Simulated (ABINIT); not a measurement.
# How the form of the self-energy moves the gap of PtSe2 (P-3m1), part 2 of 2

How much does the gap of PtSe2 (P-3m1) depend on the approximation to the self-energy?

ABINIT 10.8.3; PBE and many-body steps on it, plane waves. Known limits of the many-body steps: not at the basis limit; exchange with frozen shells missing; no spin polarisation; d states lean on the start; no spin-orbit coupling; coarse k mesh.

So far. Step 5 (G0W0, Hybertsen-Louie plasmon pole): Against G0W0 in ABINIT (3×3×2 mesh, 232 bands, screening to 190.5 eV, Godby-Needs plasmon pole), the gap moves by +0.100 eV. Step 6 (G0W0, von der Linden-Horsch plasmon pole): Against G0W0 in ABINIT (3×3×2 mesh, 232 bands, screening to 190.5 eV, Godby-Needs plasmon pole), the gap moves by +0.200 eV.

**7. G0W0, Engel-Farid plasmon pole**

Level of this step: G0W0 on PBE, plane waves, norm-conserving pseudopotentials (ABINIT).

run.abi reads:

```
acell 3*1.0 Angstrom
rprim 
  3.717306547987 0.000000000003 0.000000000000
  -1.858653273996 3.219281904210 0.000000000000
  0.000000000000 0.000000000000 5.820074020000
ntypat 2
znucl 78 34
natom 3
typat 1 2 2
xred 
  0.000000000000 0.000000000000 0.000000000000
  0.666666666667 0.333333333333 0.774611840000
  0.333333333333 0.666666666667 0.225388160000
pp_dirpath "pseudos"
pseudos "Pt.upf, Se.upf"
ecut 39
ngkpt 3 3 2
nshiftk 1
shiftk 0 0 0
kptopt 1
chksymbreak 0
istwfk *1
occopt 1
irdwfk 1
optdriver 4
nband 232
gwcalctyp 0
ecutsigx 39
symsigma 1
nkptgw 3
kptgw 
  0.0000000000 0.0000000000 0.0000000000
  0.3333333333 0.3333333333 0.0000000000
  0.3333333333 0.0000000000 0.5000000000
bdgw 
  23 27
  24 27
  24 27
ecuteps 7
irdscr 1
ppmodel 4
indata_prefix "in"
outdata_prefix "out"
tmpdata_prefix "tmp"
```

Started as:

```bash
OMP_NUM_THREADS=1 mpirun -n 8 abinit run.abi > log
```

The program printed:

```text
.Version 10.8.3 of ABINIT. v10.8.2 released Aug 2026.

 Symmetries : space group P-3 m 1 (#164); Bravais hP (primitive hexag.)
[... echo of the input left out ...]
== DATASET  1 ==================================================================
-   mpi_nproc: 8, omp_nthreads: 1 (-1 if OMP is not activated)

--- !DatasetInfo
iteration_state: {dtset: 1, }
dimensions: {natom: 3, nkpt: 6, mband: 232, nsppol: 1, nspinor: 1, nspden: 1, mpw: 5484, }
cutoff_energies: {ecut:  39.0, pawecutdg:  -1.0, }
[...]
Band     E0 <VxcDFT>   SigX SigC(E0)      Z dSigC/dE  Sig(E)    E-E0       E
[...]
26   7.110 -16.854 -14.041  -2.908   0.804  -0.244 -16.931  -0.077   7.034
       27   7.794 -16.632 -13.792  -2.979   0.801  -0.248 -16.743  -0.112   7.682

== END DATASET(S) ==============================================================
================================================================================

 -outvars: echo values of variables after computation  --------
           etotal      0.0000000000E+00
            nband         232
             nkpt           6
          spgroup         164
 [... the other variables as echoed above ...]

 Calculation completed.
```

Run time: 21 s. Hardware: 8 MPI ranks of Intel Xeon Platinum 8259CL at 2.50GHz (Skylake/Cascade Lake), shared host; peak memory 1.7 GiB; 2.7 min of CPU time.

Numbers from this step:

```
G0W0 gap on the points computed              : 2.048 eV
starting gap on the mesh                     : 0.7371 eV
k of the valence top                         : 0, 0, 0
k of the conduction bottom                   : 0.3333, 0.3333, 0
least direct G0W0 gap on the computed points : 2.798 eV
```

Against G0W0 in ABINIT (3×3×2 mesh, 232 bands, screening to 190.5 eV, Godby-Needs plasmon pole), the gap moves by +0.013 eV.

**8. One-shot SEX**

This step: one-shot SEX on PBE, plane waves, norm-conserving pseudopotentials.

run.abi, as its differences from that of step 7:

```diff
@@ -26,3 +26,3 @@
 nband 232
-gwcalctyp 0
+gwcalctyp 6
 ecutsigx 39
@@ -40,3 +40,2 @@
 irdscr 1
-ppmodel 4
 indata_prefix "in"
```

The program printed:

```text
.Version 10.8.3 of ABINIT. v10.8.2 released Aug 2026.

 Symmetries : space group P-3 m 1 (#164); Bravais hP (primitive hexag.)
[... echo of the input left out ...]
== DATASET  1 ==================================================================
-   mpi_nproc: 8, omp_nthreads: 1 (-1 if OMP is not activated)

--- !DatasetInfo
iteration_state: {dtset: 1, }
dimensions: {natom: 3, nkpt: 6, mband: 232, nsppol: 1, nspinor: 1, nspden: 1, mpw: 5484, }
cutoff_energies: {ecut:  39.0, pawecutdg:  -1.0, }
[...]
Band     E0 <VxcDFT>   SigX SigC(E0)      Z dSigC/dE  Sig(E)    E-E0       E
[...]
26   7.110 -16.854 -14.041   7.363   1.000   0.000  -6.678  10.176  17.287
       27   7.794 -16.632 -13.792   7.352   1.000   0.000  -6.441  10.191  17.985

== END DATASET(S) ==============================================================
================================================================================

 -outvars: echo values of variables after computation  --------
           etotal      0.0000000000E+00
            nband         232
             nkpt           6
          spgroup         164
 [... the other variables as echoed above ...]

 Calculation completed.
```

Elapsed: 5.6 s, on 8 MPI ranks; peak memory 0.4 GiB; 43 s of CPU time.

This step gave:

```
quasiparticle gap on the points computed              : 2.455 eV
starting gap on the mesh                              : 0.7371 eV
k of the valence top                                  : 0.3333, 0.3333, 0
k of the conduction bottom                            : 0.3333, 0.3333, 0
least direct quasiparticle gap on the computed points : 2.455 eV
```

Against G0W0 in ABINIT (3×3×2 mesh, 232 bands, screening to 190.5 eV, Godby-Needs plasmon pole), the gap moves by +0.420 eV.

**9. One-shot COHSEX**

This step: one-shot COHSEX on PBE, plane waves, norm-conserving pseudopotentials.

run.abi, as its differences from that of step 8:

```diff
@@ -26,3 +26,3 @@
 nband 232
-gwcalctyp 6
+gwcalctyp 7
 ecutsigx 39
```

The program printed:

```text
.Version 10.8.3 of ABINIT. v10.8.2 released Aug 2026.

 Symmetries : space group P-3 m 1 (#164); Bravais hP (primitive hexag.)
[... echo of the input left out ...]
== DATASET  1 ==================================================================
-   mpi_nproc: 8, omp_nthreads: 1 (-1 if OMP is not activated)

--- !DatasetInfo
iteration_state: {dtset: 1, }
dimensions: {natom: 3, nkpt: 6, mband: 232, nsppol: 1, nspinor: 1, nspden: 1, mpw: 5484, }
cutoff_energies: {ecut:  39.0, pawecutdg:  -1.0, }
[...]
Band     E0 <VxcDFT>   SigX SigC(E0)      Z dSigC/dE  Sig(E)    E-E0       E
[...]
26   7.110 -16.854 -14.041  -4.650   1.000   0.000 -18.691  -1.837   5.273
       27   7.794 -16.632 -13.792  -4.640   1.000   0.000 -18.432  -1.801   5.993

== END DATASET(S) ==============================================================
================================================================================

 -outvars: echo values of variables after computation  --------
           etotal      0.0000000000E+00
            nband         232
             nkpt           6
          spgroup         164
 [... the other variables as echoed above ...]

 Calculation completed.
```

Run time: 5.1 s. Hardware: 8 MPI ranks; peak memory 0.77 GiB.

This step gave:

```
quasiparticle gap on the points computed              : 2.155 eV
starting gap on the mesh                              : 0.7371 eV
k of the valence top                                  : 0, 0, 0
k of the conduction bottom                            : 0.3333, 0.3333, 0
least direct quasiparticle gap on the computed points : 3.191 eV
```

Against G0W0 in ABINIT (3×3×2 mesh, 232 bands, screening to 190.5 eV, Godby-Needs plasmon pole), the gap moves by +0.120 eV.

**10. One-shot Hartree-Fock**

This step: one-shot Hartree-Fock on PBE, plane waves, norm-conserving pseudopotentials.

run.abi, as its differences from that of step 9:

```diff
@@ -25,4 +25,4 @@
 optdriver 4
-nband 232
-gwcalctyp 7
+nband 29
+gwcalctyp 5
 ecutsigx 39
@@ -38,4 +38,4 @@
   24 27
-ecuteps 7
-irdscr 1
+ixc_sigma 40
+fftgw 31
 indata_prefix "in"
```

The program printed:

```text
.Version 10.8.3 of ABINIT. v10.8.2 released Aug 2026.

 Symmetries : space group P-3 m 1 (#164); Bravais hP (primitive hexag.)
[... echo of the input left out ...]
== DATASET  1 ==================================================================
-   mpi_nproc: 8, omp_nthreads: 1 (-1 if OMP is not activated)

--- !DatasetInfo
iteration_state: {dtset: 1, }
dimensions: {natom: 3, nkpt: 6, mband: 29, nsppol: 1, nspinor: 1, nspden: 1, mpw: 5484, }
cutoff_energies: {ecut:  39.0, pawecutdg:  -1.0, }
[...]
Band     E0 <VxcDFT>   SigX SigC(E0)      Z dSigC/dE  Sig(E)    E-E0       E
[...]
26   7.110 -16.854 -14.041   0.000   1.000   0.000 -14.041   2.813   9.923
       27   7.794 -16.632 -13.792   0.000   1.000   0.000 -13.792   2.839  10.633

== END DATASET(S) ==============================================================
================================================================================

 -outvars: echo values of variables after computation  --------
           etotal      0.0000000000E+00
            nband          29
             nkpt           6
          spgroup         164
 [... the other variables as echoed above ...]

 Calculation completed.
```

Wall time 6.8 s (8 MPI ranks); peak memory 1 GiB; 52 s of CPU time.

This step gave:

```yaml
quasiparticle_gap_on_the_points_computed: 6.079 eV
starting_gap_on_the_mesh: 0.7371 eV
k_of_the_valence_top: 0, 0, 0
k_of_the_conduction_bottom: 0.3333, 0.3333, 0
least_direct_quasiparticle_gap_on_the_computed_points: 7.257 eV
```

Against G0W0 in ABINIT (3×3×2 mesh, 232 bands, screening to 190.5 eV, Godby-Needs plasmon pole), the gap moves by +4.044 eV.

**11. The runs together**

Times are wall times on 8 MPI ranks of Intel Xeon Platinum 8259CL at 2.50GHz (Skylake/Cascade Lake), shared host, good to a factor of about two. A run's time includes the screening step that it read.

```tsv
run	mesh	bands	screening cutoff (eV)	DFT gap (eV)	gap on the mesh (eV)	direct (eV)	ε∞ used	time
G0W0, Godby-Needs plasmon pole	3×3×2	232	190.5	0.737	2.035	2.753	10.93	2.2 min
G0W0, Hybertsen-Louie plasmon pole	3×3×2	232	190.5	0.737	2.135	2.893	10.93	2.3 min
G0W0, von der Linden-Horsch plasmon pole	3×3×2	232	190.5	0.737	2.235	2.842	10.93	1.9 min
G0W0, Engel-Farid plasmon pole	3×3×2	232	190.5	0.737	2.048	2.798	10.93	1.9 min
one-shot SEX	3×3×2	232	190.5	0.737	2.455	2.455	10.93	98 s
one-shot COHSEX	3×3×2	232	190.5	0.737	2.155	3.191	10.93	97 s
one-shot Hartree-Fock	3×3×2	-	-	0.737	6.079	7.257	-	6.8 s
```

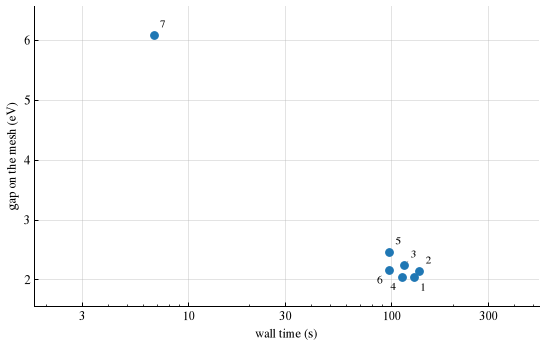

Result against wall time. Points are numbered: 1 G0W0, Godby-Needs plasmon ; 2 G0W0, Hybertsen-Louie plas; 3 G0W0, von der Linden-Horsc; 4 G0W0, Engel-Farid plasmon ; 5 one-shot SEX; 6 one-shot COHSEX; 7 one-shot Hartree-Fock.

**12. Outcome**

```json
{
  "G0W0, Godby-Needs plasmon pole": "2.035 eV",
  "G0W0, Hybertsen-Louie plasmon pole": "2.135 eV",
  "G0W0, von der Linden-Horsch plasmon pole": "2.235 eV",
  "G0W0, Engel-Farid plasmon pole": "2.048 eV",
  "one-shot SEX": "2.455 eV",
  "one-shot COHSEX": "2.155 eV",
  "one-shot Hartree-Fock": "6.079 eV",
  "known limits": "not at the basis limit; exchange with frozen shells missing; no spin polarisation; d states lean on the start; no spin-orbit coupling; coarse k mesh"
}
```

In words: G0W0, Hybertsen-Louie plasmon pole: +0.100 eV against G0W0, Godby-Needs plasmon pole. G0W0, von der Linden-Horsch plasmon pole: +0.200 eV against G0W0, Godby-Needs plasmon pole. G0W0, Engel-Farid plasmon pole: +0.013 eV against G0W0, Godby-Needs plasmon pole. One-shot SEX: +0.420 eV against G0W0, Godby-Needs plasmon pole. One-shot COHSEX: +0.120 eV against G0W0, Godby-Needs plasmon pole. One-shot Hartree-Fock: +4.044 eV against G0W0, Godby-Needs plasmon pole. Bare exchange alone opens the gap to 6.08 eV; against G0W0, correlation takes back 4.04 eV. Bands and cutoff are finite, so the gap is not at the basis limit. The miss can reach some tenths of an eV and take either sign; the mesh is an error of its own. In the G0W0 runs levels were corrected at 3 k points alone, so a gap called «on the mesh» is the least over those, and an edge elsewhere would be missed. The 3×3×2 mesh is coarse for this cell, which bears on the long-range parts of exchange and screening. The norm-conserving file of at least one element keeps a d shell over frozen s and p shells of the same row. Exchange with those shells is missing from the self-energy, an error of 0.3 to 0.9 eV in cases checked, whose sign depends on which edge lies on those atoms. The runs have no spin polarisation. For a closed low-spin shell that is the natural state; where a d or f shell is open it is a constraint, and the gap is then not the crystal's own. With d states at the gap, one-shot GW leans hard on its start. The many-body steps are scalar-relativistic: spin-orbit coupling is not in them.

[Paths, hosts, dates, memory and timing lines, banners, echoed tables and standing remarks are left out of the program output.]

[Logs are printed without paths, hosts, clocks, repeated set-up lines and the standing remarks that a program may print on its own settings, such as how far it seeks lower states.]

[Runs of the session that timed out or met a known fault of the program may be left out.]

[Hosts, paths, dates, database ids (printed as entryN), source tags and the programs' standing remarks are cut or masked in the printed files.]

[G0W0 gaps are taken among the corrected bands and points alone; a level outside them can change the order at an edge.]

[Where the unnamed code stands beside ABINIT at settings called matched, ABINIT's density can come from a denser mesh and the files from another edition; pairs whose starting gaps differed by over 0.03 eV were left out, so agreement reads better than it is.]
